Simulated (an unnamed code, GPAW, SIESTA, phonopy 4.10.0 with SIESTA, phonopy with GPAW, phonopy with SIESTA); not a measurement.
# SnSe2 (P-3m1): modes at Γ in several programs, part 2 of 2

Is this structure of SnSe2 (P-3m1) stable at the zone centre, and do the programs agree?

GPAW 26.7.0; DFT LDA, scalar-relativistic, plane waves, GPAW PAW setups (first level; the others are named where they enter).

So far. Step 4 (Displaced cells, GPAW LDA (own cell)): The largest force components lie between 0.14 and 0.25 eV/Å. Step 5 (Force constants by phonopy, GPAW LDA (own cell)): The lowest optical mode at Γ lies at 128 cm⁻¹.

## Step 7: Displaced cells, SIESTA LDA DZP (own cell)

Level of this step: DFT LDA, numerical atomic orbitals (DZP), PseudoDojo norm-conserving pseudopotentials converted to PSML (SIESTA).

forces.py reads:

```python
import os
import numpy as np
from ase.io import read, write
from ase.units import Rydberg
from ase.calculators.siesta import Siesta
from ase.calculators.siesta.parameters import Species
from glob import glob

def calculator(label):
    return Siesta(label='siesta', directory=label, command='mpirun -n 4 siesta < PREFIX.fdf > PREFIX.out', xc='PW92', basis_set='DZP',
                  energy_shift=0.005 * Rydberg, mesh_cutoff=800 * Rydberg, spin='non-polarized', pseudo_path=os.path.abspath('pseudo'), symlink_pseudos=True,
                  species=[Species(symbol=e, basis_set='DZP', pseudopotential=e + '.psml') for e in ['Sn', 'Se']],
                  fdf_arguments={'kgrid.MonkhorstPack': ['9 0 0 0.0', '0 9 0 0.0', '0 0 4 0.0'], 'SCF.DM.Tolerance': 1e-6, 'MaxSCFIterations': 200, 'SCF.MustConverge': True,
                                 'ElectronicTemperature': '0.01 eV', 'SCF.Mixer.Weight': 0.2, 'SCF.Mixer.History': 8, 'Diag.ParallelOverK': True,
                                 'Grid.CellSampling': ['0.5 0.5 0.0', '0.5 0.0 0.5', '0.0 0.5 0.5']})

forces = []
for name in sorted(glob('POSCAR-*')):
    atoms = read(name, format='vasp')
    atoms.calc = calculator(name.replace('POSCAR', 'disp'))
    forces.append(atoms.get_forces())
    print(name, 'energy', round(atoms.get_potential_energy(), 6), 'eV  largest force', round(float(abs(forces[-1]).max()), 5), 'eV/A', flush=True)
np.save('forces.npy', np.array(forces))
```

POSCAR reads:

```
Sn Se
 1.0000000000000000
     3.8877226878355606    0.0000000000000000    0.0000000000000000
    -1.9438613689177804    3.3668665961009583    0.0000000000000000
     0.0000000000000000    0.0000000000000000    5.6726619999999990
 Sn  Se 
   1   2
Direct
  0.0000000000000000  0.0000000000000000  0.0000000000000000
  0.3333333333333333  0.6666666666666666  0.2829885000000000
  0.6666666666666666  0.3333333333333333  0.7170115000000000
```

displace.py reads:

```python
import phonopy
from phonopy.interface.calculator import read_crystal_structure, write_supercells_with_displacements

cell, info = read_crystal_structure('POSCAR', interface_mode='vasp')
ph = phonopy.Phonopy(cell, supercell_matrix=[1, 1, 1], primitive_matrix='P')
ph.generate_displacements(distance=0.02)
write_supercells_with_displacements('vasp', ph.supercell, ph.supercells_with_displacements)
ph.save('phonopy_disp.yaml')
print(len(ph.supercells_with_displacements), 'displaced supercells of', len(ph.supercell), 'atoms')
```

Launch:

```bash
$ python displace.py
$ python forces.py
```

Log:

```text
POSCAR-001 energy -8731.87909 eV  largest force 0.21941 eV/A
POSCAR-002 energy -8731.879871 eV  largest force 0.12196 eV/A
POSCAR-003 energy -8731.880014 eV  largest force 0.12425 eV/A
```

Numbers from this step:

```yaml
net_force_left_over_by_displaced_cell: 3.00e-5, 1.30e-4, 5.00e-5 eV/Å
```

The largest force components lie between 0.12 and 0.22 eV/Å.

## Step 8: From forces to phonons, SIESTA LDA DZP (own cell)

phonons.py reads:

```python
import numpy as np
import phonopy

ph = phonopy.load('phonopy_disp.yaml', produce_fc=False, is_nac=False)
f = np.load('forces.npy')
ph.forces = f - f.mean(axis=1, keepdims=True)
ph.produce_force_constants()
ph.symmetrize_force_constants()
ph.run_qpoints([[0, 0, 0]])
print('THz', np.round(ph.qpoints.frequencies[0], 3))
ph.set_irreps([0, 0, 0], degeneracy_tolerance=0.05)
ph.show_irreps()
```

Launch:

```bash
$ python phonons.py
```

Log:

```text
THz [-0.     0.     0.     4.25   4.25   4.356  4.356  5.063  6.925]

-------------------------------
  Irreducible representations
-------------------------------
q-point: [0. 0. 0.]
Point group: -3m
Point group at q-point: -3m

Original rotation matrices:

     1         2         3         4         5         6
 --------  --------  --------  --------  --------  --------
  1  0  0  -1  0  0   0 -1  0   0  1  0  -1  1  0   1 -1  0
  0  1  0   0 -1  0   1 -1  0  -1  1  0  -1  0  0   1  0  0
  0  0  1   0  0 -1   0  0  1   0  0 -1   0  0  1   0  0 -1

     7         8         9        10        11        12
 --------  --------  --------  --------  --------  --------
  0  1  0   0 -1  0   1 -1  0  -1  1  0  -1  0  0   1  0  0
  1  0  0  -1  0  0   0 -1  0   0  1  0  -1  1  0   1 -1  0
  0  0 -1   0  0  1   0  0 -1   0  0  1   0  0 -1   0  0  1

Transformation matrix:

 1.000  0.000  0.000
 0.000  1.000  0.000
 0.000  0.000  1.000

Rotation matrices after transformation matrix:

     E         i        C3        S6        C3        S6
 --------  --------  --------  --------  --------  --------
  1  0  0  -1  0  0   0 -1  0   0  1  0  -1  1  0   1 -1  0
  0  1  0   0 -1  0   1 -1  0  -1  1  0  -1  0  0   1  0  0
  0  0  1   0  0 -1   0  0  1   0  0 -1   0  0  1   0  0 -1

    C2'       sgd       C2'       sgd       C2'       sgd
 --------  --------  --------  --------  --------  --------
  0  1  0   0 -1  0   1 -1  0  -1  1  0  -1  0  0   1  0  0
  1  0  0  -1  0  0   0 -1  0   0  1  0  -1  1  0   1 -1  0
  0  0 -1   0  0  1   0  0 -1   0  0  1   0  0 -1   0  0  1

Character table:

  1 (  -0.000): Not found. Try adjusting tolerance value in IRREPS.
    ( 3,   0.0) ( 3, 180.0) ( 0,   0.0) ( 0,   0.0) ( 0,   0.0) ( 0,   0.0)
    ( 1, 180.0) ( 1,   0.0) ( 1, 180.0) ( 1,   0.0) ( 1, 180.0) ( 1,   0.0)

  4 (   4.250): Eg
    ( 2,   0.0) ( 2,   0.0) ( 1, 180.0) ( 1, 180.0) ( 1, 180.0) ( 1, 180.0)
    ( 0,   0.0) ( 0,   0.0) ( 0,   0.0) ( 0,   0.0) ( 0,   0.0) ( 0,   0.0)

  6 (   4.356): Eu
    ( 2,   0.0) ( 2, 180.0) ( 1, 180.0) ( 1,   0.0) ( 1, 180.0) ( 1,   0.0)
    ( 0,   0.0) ( 0,   0.0) ( 0,   0.0) ( 0,   0.0) ( 0,   0.0) ( 0,   0.0)

  8 (   5.063): A1g
    ( 1,   0.0) ( 1,   0.0) ( 1,   0.0) ( 1,   0.0) ( 1,   0.0) ( 1,   0.0)
    ( 1,   0.0) ( 1,   0.0) ( 1,   0.0) ( 1,   0.0) ( 1,   0.0) ( 1,   0.0)

  9 (   6.925): A2u
    ( 1,   0.0) ( 1, 180.0) ( 1,   0.0) ( 1, 180.0) ( 1,   0.0) ( 1, 180.0)
    ( 1, 180.0) ( 1,   0.0) ( 1, 180.0) ( 1,   0.0) ( 1, 180.0) ( 1,   0.0)
```

Numbers from this step:

| Item | Value |
| --- | --- |
| highest optical zone-centre mode (no LO-TO term) | 231.0 cm⁻¹ |
| lowest optical zone-centre mode | 141.8 cm⁻¹ |

No LO-TO term; unit eigenvectors of the mass-weighted matrix. The modes at Γ (shares of kinetic energy by element, %):

```csv
mode,frequency (cm⁻¹),Sn %,Se %
1,0.0,43,57
2,0.0,43,57
3,0.0,43,57
4,141.8,0,100
5,141.8,0,100
6,145.3,57,43
7,145.3,57,43
8,168.9,0,100
9,231.0,57,43
```

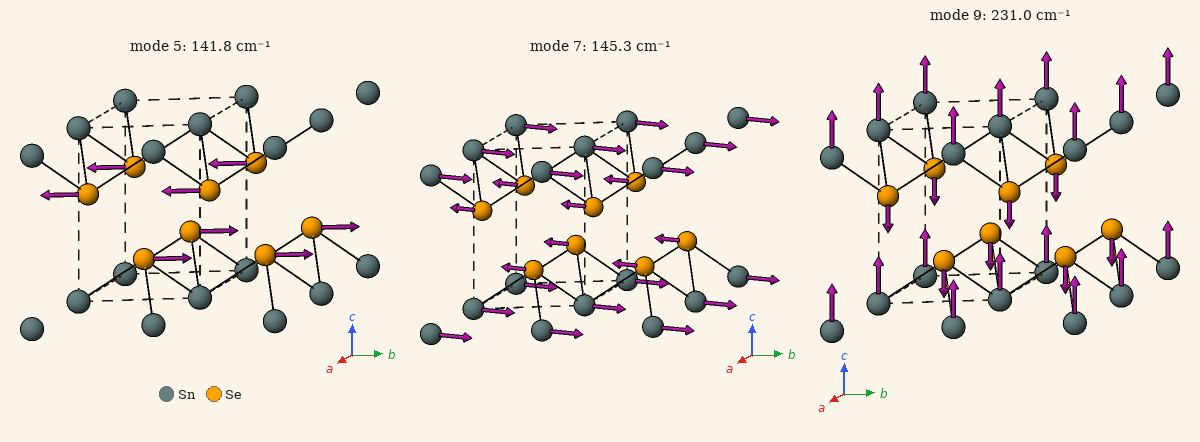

Displacement patterns of modes 5, 7 and 9 at Γ; arrows are exaggerated. Bonds to atoms that aren't drawn are left out. 2×2×1 cells are drawn. Some periodic images of atoms are drawn too.

The highest optical mode goes from 243 cm⁻¹ in the first level to 231 cm⁻¹, in a cell 1.1 % larger, which alone would push it that way.

## Step 9: Side by side: GPAW LDA 600 (own cell) and SIESTA LDA DZP (own cell)

Modes are matched by rank at each shared wavevector, so modes of unlike symmetry can be paired where their order differs.

Worked out from the results:

```
root-mean-square difference : 10.59 cm⁻¹
largest difference          : 13.76 cm⁻¹
```

Mode numbers are those of the first run; the acoustic modes at Γ are left out. Frequencies side by side, by row:

```csv
q (reciprocal lattice),mode,GPAW LDA 600 (own cell) (cm⁻¹),SIESTA LDA DZP (own cell) (cm⁻¹)
0 0 0,4,128,141.8
0 0 0,5,128,141.8
0 0 0,6,145.2,145.3
0 0 0,7,145.2,145.3
0 0 0,8,181.2,168.9
0 0 0,9,242.9,231
```

The largest difference on the solved modes is 13.8 cm⁻¹, 5.7 % of the first level's highest frequency, between 128 and 142 cm⁻¹ as paired by rank.

## Step 10: All levels side by side

Results are set side by side.

Optical modes at the zone centre, no LO-TO term. Levels:

```csv
level,volume (Å³/atom),highest (cm⁻¹),median (cm⁻¹),lowest optical (cm⁻¹),imaginary modes
GPAW LDA 600 (own cell),24.49,242.9,145.2,128,0
SIESTA LDA DZP (own cell),24.75,231,145.3,141.8,0
```

The highest mode spans 231.0 to 242.9 cm⁻¹ over the rows.

## Step 11: Results

| Property | Result |
| --- | --- |
| space group after relaxation | P-3m1 |
| highest and lowest optical mode, GPAW LDA 600 (own cell) | 243 and 128 cm⁻¹ |
| highest and lowest optical mode, SIESTA LDA DZP (own cell) | 231 and 142 cm⁻¹ |
| highest optical zone-centre mode (no LO-TO term) (first level) | 242.9 cm⁻¹ |

With GPAW LDA the optical modes of SnSe2 at the zone centre run from 128 to 243 cm⁻¹, so it is stable at Γ. Without the LO-TO term the highest polar mode is the transverse one. Each in its own relaxed cell, SIESTA LDA DZP misses GPAW LDA 600 by 4.4 % of its highest frequency (root mean square). Where modes are paired by rank, a crossing of modes can hide larger changes than these shares show. No row of the table has an imaginary mode at the zone centre; other wavevectors were not solved. No LO-TO term was added to the displaced-cell results, so polar modes near Γ lack their splitting. These are harmonic frequencies at zero temperature: anharmonic shifts and linewidths and thermal expansion are left out.

[Host names and launcher messages were left out of these logs when they were recorded.]

[Logs are printed without paths, hosts, clocks, repeated set-up lines and the standing remarks that a program may print on its own settings, such as how far it seeks lower states.]

[Hosts, paths, dates, database ids (printed as entryN), source tags and the programs' standing remarks are cut or masked in the printed files.]
